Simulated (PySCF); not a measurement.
# One shape, several levels: CHNS (isothiocyanic acid)

Aim: a comparison of 4 runs (B3LYP/def2-TZVP, BLYP/def2-TZVP, TPSS/def2-TZVP, CCSD(T)/def2-TZVP) of CHNS (isothiocyanic acid). 

Program for the calculation: PySCF 2.14.0.

2 further runs of the same task are left out: 2 set aside as unsound or not needed.

### Step 1. The structure to begin with

CHNS has 4 atoms, charge 0, and is taken as a singlet. SMILES: `N=C=S`. One bond was lengthened or shortened from a relaxed shape.

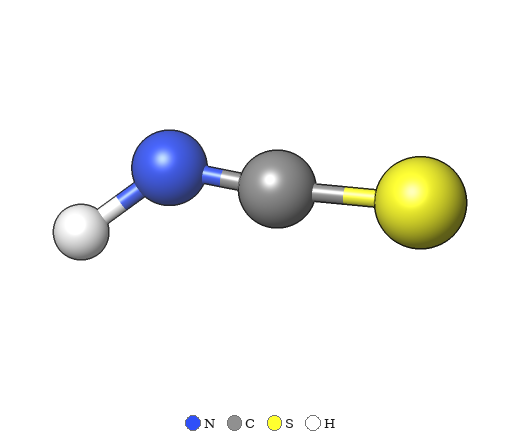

Viewed from a chosen angle; nitrogen blue, carbon grey, sulfur yellow, hydrogen white.

### Step 2. A single-point energy at B3LYP/def2-TZVP (run 1)

run.py

```python
from pyscf import gto, dft

mol = gto.M(
    atom='''
N   -0.104708   0.608537  -0.445947
C    0.451612  -0.232303   0.200003
S    1.308242  -1.263303   1.004653
H   -1.219070   0.808720  -0.670740
''',
    verbose=3,
    max_memory=1860,
    spin=0,
    basis='def2-tzvp',
    charge=0,
)

mf = dft.RKS(mol, xc='b3lyp')
mf.grids.level = 5
mf.conv_tol = 1e-10
mf.kernel()
if not mf.converged:
    mf = mf.newton().run(mf.mo_coeff, mf.mo_occ)

etot = mf.e_tot
print('E(%s) = %.9f' % ('B3LYP', etot))
```

Run with:

```console
$ OMP_NUM_THREADS=1 python run.py
```

What it wrote:

```text
converged SCF energy = -491.69393296495
E(B3LYP) = -491.693932965
```

Run time: 13 s. Hardware: 1 thread of Arm Neoverse V2, shared host; peak memory 0.53 GiB.

### Step 3. A single-point energy at BLYP/def2-TZVP (run 2)

run.py

```python
from pyscf import gto, dft

mol = gto.M(
    atom=[
    ('N', (-0.104708, 0.608537, -0.445947)),
    ('C', (0.451612, -0.232303, 0.200003)),
    ('S', (1.308242, -1.263303, 1.004653)),
    ('H', (-1.219070, 0.808720, -0.670740)),
],
    max_memory=1860,
    basis='def2-tzvp',
    verbose=4,
    charge=0,
)

myscf = dft.RKS(mol)
myscf.xc = 'blyp'
myscf.grids.level = 5
myscf.conv_tol = 1e-10
myscf.kernel()
if not myscf.converged:
    myscf = myscf.newton().run(myscf.mo_coeff, myscf.mo_occ)

etot = myscf.e_tot
print('E = %.10f Eh' % etot)
```

Run with:

```console
$ OMP_NUM_THREADS=1 python run.py
```

What it wrote:

```text
PySCF version 2.14.0

[INPUT] num. atoms = 4
[INPUT] num. electrons = 30
[INPUT] charge = 0
[INPUT] spin (= nelec alpha-beta = 2S) = 0
[INPUT] symmetry False subgroup None
[INPUT] Mole.unit = angstrom
[INPUT] Symbol           X                Y                Z      unit          X                Y                Z       unit  Magmom
[INPUT]  1 N     -0.104708000000   0.608537000000  -0.445947000000 AA   -0.197869443051   1.149968266664  -0.842717696071 Bohr   0.0
[INPUT]  2 C      0.451612000000  -0.232303000000   0.200003000000 AA    0.853422994567  -0.438989047915   0.377950894091 Bohr   0.0
[INPUT]  3 S      1.308242000000  -1.263303000000   1.004653000000 AA    2.472219084653  -2.387296682341   1.898519020223 Bohr   0.0
[INPUT]  4 H     -1.219070000000   0.808720000000  -0.670740000000 AA   -2.303708426674   1.528259311458  -1.267514900791 Bohr   0.0

nuclear repulsion = 79.5373267404628
number of shells = 39
number of NR pGTOs = 163
number of NR cGTOs = 105
basis = def2-tzvp
ecp = {}

******** <class 'pyscf.dft.rks.RKS'> ********
method = RKS
initial guess = minao
damping factor = 0
level_shift factor = 0
DIIS = <class 'pyscf.scf.diis.CDIIS'>
diis_start_cycle = 1
diis_space = 8
diis_damp = 0
SCF conv_tol = 1e-10
SCF conv_tol_grad = None
SCF max_cycles = 50
direct_scf = True
direct_scf_tol = 1e-13
XC library pyscf.dft.libxc version 7.0.0
    S. Lehtola, C. Steigemann, M. J.T. Oliveira, and M. A.L. Marques.,  SoftwareX 7, 1–5 (2018)
XC functionals = blyp
    A. D. Becke.,  Phys. Rev. A 38, 3098 (1988)
    C. Lee, W. Yang, and R. G. Parr.,  Phys. Rev. B 37, 785 (1988)
    B. Miehlich, A. Savin, H. Stoll, and H. Preuss.,  Chem. Phys. Lett. 157, 200 (1989)
radial grids:
    Treutler-Ahlrichs [JCP 102, 346 (1995); DOI:10.1063/1.469408] (M4) radial grids

becke partition: Becke, JCP 88, 2547 (1988); DOI:10.1063/1.454033
pruning grids: <function nwchem_prune>
grids dens level: 5
symmetrized grids: False
atomic radii adjust function: <function treutler_atomic_radii_adjust>
small_rho_cutoff = 0
Set gradient conv threshold to 1e-05
Initial guess from minao.
tot grids = 151680
init E= -492.001217154411
  HOMO = -0.270357461173965  LUMO = -0.0981711323284884  gap/eV = 4.68543
cycle= 1 E= -491.63229752117  delta_E= 0.369  |g|= 0.34  |ddm|= 1.87
  HOMO = -0.176814943493012  LUMO = -0.0629728513937629  gap/eV = 3.09780
cycle= 2 E= -491.595936184619  delta_E= 0.0364  |g|= 0.546  |ddm|= 0.786
  HOMO = -0.218976608631006  LUMO = -0.0823638326559788  gap/eV = 3.71742
cycle= 3 E= -491.650207357097  delta_E= -0.0543  |g|= 0.205  |ddm|= 0.457
  HOMO = -0.229818120473589  LUMO = -0.0824017297406776  gap/eV = 4.01140
cycle= 4 E= -491.660432278096  delta_E= -0.0102  |g|= 0.0771  |ddm|= 0.218
  HOMO = -0.227382730420376  LUMO = -0.0842265305823844  gap/eV = 3.89548
cycle= 5 E= -491.661712416004  delta_E= -0.00128  |g|= 0.0382  |ddm|= 0.0811
  HOMO = -0.226800306272482  LUMO = -0.0824130072237423  gap/eV = 3.92898
cycle= 6 E= -491.662115486997  delta_E= -0.000403  |g|= 0.00456  |ddm|= 0.028
  HOMO = -0.226748043287555  LUMO = -0.0826215729788515  gap/eV = 3.92188
cycle= 7 E= -491.662121851079  delta_E= -6.36e-06  |g|= 0.000695  |ddm|= 0.00357
  HOMO = -0.226738597210466  LUMO = -0.0826224622220728  gap/eV = 3.92160
cycle= 8 E= -491.662121997067  delta_E= -1.46e-07  |g|= 0.000168  |ddm|= 0.000699
  HOMO = -0.22673442263911  LUMO = -0.0826171137830265  gap/eV = 3.92163
cycle= 9 E= -491.662122005096  delta_E= -8.03e-09  |g|= 4.12e-05  |ddm|= 0.000142
  HOMO = -0.226736276001829  LUMO = -0.0826179572141434  gap/eV = 3.92166
cycle= 10 E= -491.662122005593  delta_E= -4.98e-10  |g|= 8.06e-06  |ddm|= 4.12e-05
  HOMO = -0.226736292803712  LUMO = -0.0826183392206339  gap/eV = 3.92165
cycle= 11 E= -491.662122005617  delta_E= -2.35e-11  |g|= 1.18e-06  |ddm|= 9.76e-06
  HOMO = -0.22673630096591  LUMO = -0.0826181871875029  gap/eV = 3.92165
Extra cycle  E= -491.662122005615  delta_E= 1.82e-12  |g|= 2.14e-06  |ddm|= 3.12e-06
converged SCF energy = -491.662122005615
E = -491.6621220056 Eh
```

It took 12 s on 1 thread of Arm Neoverse V2, shared host; peak memory 0.53 GiB.

### Step 4. A single-point energy at TPSS/def2-TZVP (run 3)

run.py

```python
from pyscf import gto, dft

mol = gto.M(
    atom='N -0.104708 0.608537 -0.445947; C 0.451612 -0.232303 0.200003; S 1.308242 -1.263303 1.004653; H -1.219070 0.808720 -0.670740',
    basis='def2-tzvp',
    max_memory=1860,
    charge=0,
    verbose=3,
)

mf = dft.RKS(mol, xc='tpss')
mf.grids.level = 5
mf.conv_tol = 1e-10
mf.kernel()
if not mf.converged:
    mf = mf.newton().run(mf.mo_coeff, mf.mo_occ)

energy = mf.e_tot
print('E = %.10f Eh' % energy)
```

Run with:

```console
$ OMP_NUM_THREADS=1 python run.py
```

What it wrote:

```text
converged SCF energy = -491.717154428238
E = -491.7171544282 Eh
```

It took 26 s on 1 thread of Arm Neoverse V2, shared host; peak memory 0.58 GiB.

### Step 5. The energy at CCSD(T)/def2-TZVP (run 4)

input.py

```python
from pyscf import gto, scf, cc

system = gto.M(
    atom='''
N     -0.197869     1.149968    -0.842718
C      0.853423    -0.438989     0.377951
S      2.472219    -2.387297     1.898519
H     -2.303708     1.528259    -1.267515
''',
    spin=0,
    basis='def2-tzvp',
    max_memory=1860,
    verbose=3,
    unit='bohr',
)

hf = scf.RHF(system)
hf.conv_tol = 1e-10
hf.kernel()
if not hf.converged:
    hf = hf.newton().run(hf.mo_coeff, hf.mo_occ)

mycc = cc.CCSD(hf, frozen=7)
mycc.kernel()
e_t = mycc.ccsd_t()
e_tot = mycc.e_tot + e_t
print('E = %.10f Eh' % e_tot)
```

Run with:

```console
$ OMP_NUM_THREADS=1 python input.py
```

What it wrote:

```text
converged SCF energy = -490.442916107776
E(CCSD) = -490.9721642757474  E_corr = -0.5292481679714044
CCSD(T) correction = -0.0314881181746835
E = -491.0036523939 Eh
```

Run time: 36 s. Hardware: 1 thread of Arm Neoverse V2, shared host; peak memory 0.68 GiB.

### Step 6. The series

```
run              level  integration grid  frozen core orbitals  energy (Eh)  dipole moment (D) of the reference  HOMO energy (eV)  LUMO energy (eV)  wall time
  1    B3LYP/def2-TZVP                 5                     –  -491.693933                                2.21             -7.25             -1.70       13 s
  2     BLYP/def2-TZVP                 5                     –  -491.662122                                2.10             -6.17             -2.25       12 s
  3     TPSS/def2-TZVP                 5                     –  -491.717154                                2.21             -6.40             -2.23       26 s
  4  CCSD(T)/def2-TZVP                 –                     7  -491.003652                                2.55            -10.07              2.00       36 s
```

### Step 7. Summary of results

| quantity | value |
| --- | --- |
| run 4: total energy | -491.00365 Eh |
| run 4: dipole moment (Hartree–Fock density) | 2.55 D |
| run 4: HOMO energy (Hartree–Fock orbitals) | -10.07 eV |
| run 4: LUMO energy (Hartree–Fock orbitals) | 2.00 eV |
| run 4: HOMO–LUMO gap (Hartree–Fock orbitals) | 12.07 eV |
| run 4: correlation energy (7 core orbitals frozen) | -560.7 mEh |
| run 4: (T) correction | -31.49 mEh |
| run 4: T1 diagnostic | 0.019 |

What this shows: Over runs 1, 2, 3 the dipole moment (its size) runs from 2.10 D (BLYP/def2-TZVP) to 2.21 D (TPSS/def2-TZVP). Over runs 1, 2, 3 the HOMO–LUMO gap runs from 3.92 eV (BLYP/def2-TZVP) to 5.55 eV (B3LYP/def2-TZVP). Totals of different functionals can't be ranked against each other. All runs together took 86 s, the longest 36 s.
